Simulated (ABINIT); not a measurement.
Two runs on TlBr (Pm-3m).

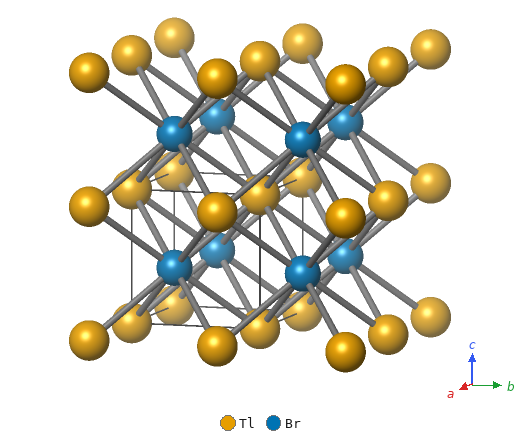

The structure (thallium orange, bromine blue). 2×2×2 cells are drawn. Some periodic images of atoms are drawn too.

```xyz
2
Lattice="3.9800 0.0000 0.0000 0.0000 3.9800 0.0000 0.0000 0.0000 3.9800" Properties=species:S:1:pos:R:3 pbc="T T T"
Tl    0.0000    0.0000    0.0000
Br    1.9900    1.9900    1.9900
```

The cell and positions come from the Crystallography Open Database and are kept as given unless a step says otherwise. Spin-orbit coupling is left out unless a run names it.

The first (ABINIT, G0W0 on PBE, norm-conserving files, 2×2×2 mesh, 57 bands, screening to 122.5 eV, Godby-Needs plasmon pole) moved the gap on the mesh from 1.86 eV to 2.36 eV.

What gap does the second give (ABINIT, G0W0 on PBE, norm-conserving files, 2×2×2 mesh, 57 bands, screening to 122.5 eV, von der Linden-Horsch plasmon pole)?

2.36 eV, that is +0.001 eV from the first. These two treatments agree here; that need not hold for other pole counts or grids.

In the G0W0 run levels were corrected at 2 k points alone, so a gap called «on the mesh» is the least over those, and an edge elsewhere would be missed.

The 2×2×2 mesh is coarse for this cell, which bears on the long-range parts of exchange and screening.

Measured cost of this study's runs, whether or not they are used above (ABINIT, PBE, TlBr, 2 atoms, k-mesh 2×2×2, cutoff 27 Ha), all on 1 thread of Intel Xeon Platinum 8488C (Sapphire Rapids), shared host:

| run | bands | screening cutoff | frequencies | runs | wall time |
| --- | --- | --- | --- | --- | --- |
| states at fixed density | 61 | – | – | 1 | 14 s |
| screening | 57 | 4.5 Ha | plasmon pole | 1 | 4.7 s |
| G0W0 self-energy | 57 | 4.5 Ha | plasmon pole | 2 | 3.1 to 5.6 s each |

Each time is that of one step. Some steps read the files of earlier runs, which need not all be listed here.

[Paths, hosts, dates, memory and timing lines, banners, echoed tables and standing remarks are left out of the program output.]

[Logs are printed without paths, hosts, clocks, repeated set-up lines and the standing remarks that a program may print on its own settings, such as how far it seeks lower states.]

[Runs of the session that timed out or met a known fault of the program may be left out.]

[Hosts, paths, dates, database ids (printed as entryN), source tags and the programs' standing remarks are cut or masked in the printed files.]

[G0W0 gaps are taken among the corrected bands and points alone; a level outside them can change the order at an edge.]

[Where the unnamed code stands beside ABINIT at settings called matched, ABINIT's density can come from a denser mesh and the files from another edition; pairs whose starting gaps differed by over 0.03 eV were left out, so agreement reads better than it is.]
